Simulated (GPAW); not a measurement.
# A spectrum of LiH on a coarse and a fine mesh

LiH (space group Fm3̄m, No. 225); a = 4.074 Å. Two runs with PBE in GPAW differ in the mesh of k-points. The plot shows ε₂, with Lorentzian lines of 0.30 eV full width. The finer run also keeps more bands (18 against 13), which lie too high to show in the plot.

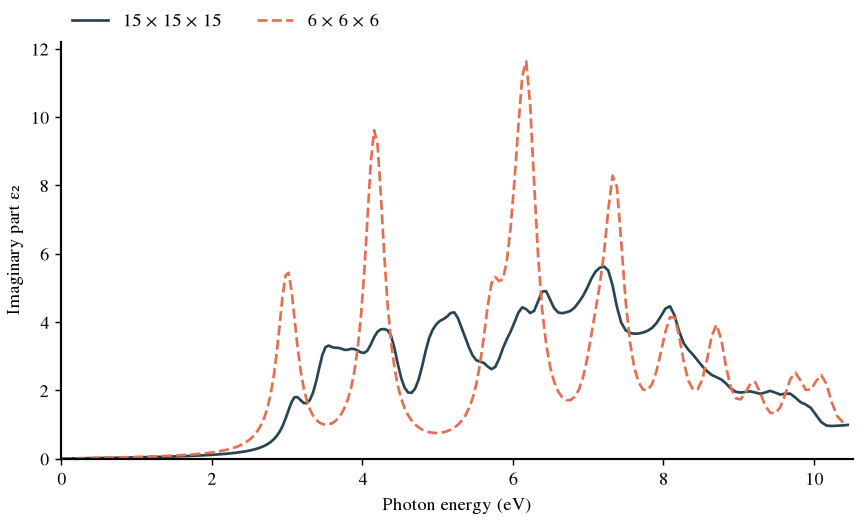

The two curves differ by up to 62 % of the tallest peak. The coarse mesh has peaks at 3.0, 4.2, 6.2 and 7.3 eV where the fine one gives less than two thirds of the height. With few points each transition shows as a line of its own, so such peaks belong largely to the sampling, not to the crystal. The finer curve still shows ripples too, so it isn't settled either.

Unless a measurement is named, the values are calculated.

Wall times in the study that this comes from, which may hold more runs than are used here (GPAW, PBE, LiH, 2 atoms, cutoff 500 eV), all on 1 thread of Arm Neoverse V1, shared host:

| run | k-mesh | local-field cutoff | wall time |
| --- | --- | --- | --- |
| SCF | 9×9×9 | – | 3.8 s |
| states at fixed density | 15×15×15 | – | 20 s |
| dielectric function | 15×15×15 | 60 eV | 3.3 s |
| states at fixed density | 6×6×6 | – | 3 s |
| dielectric function | 6×6×6 | 60 eV | 1.7 s |

Each time is that of one step. Some steps read the files of earlier runs, which need not all be listed here.
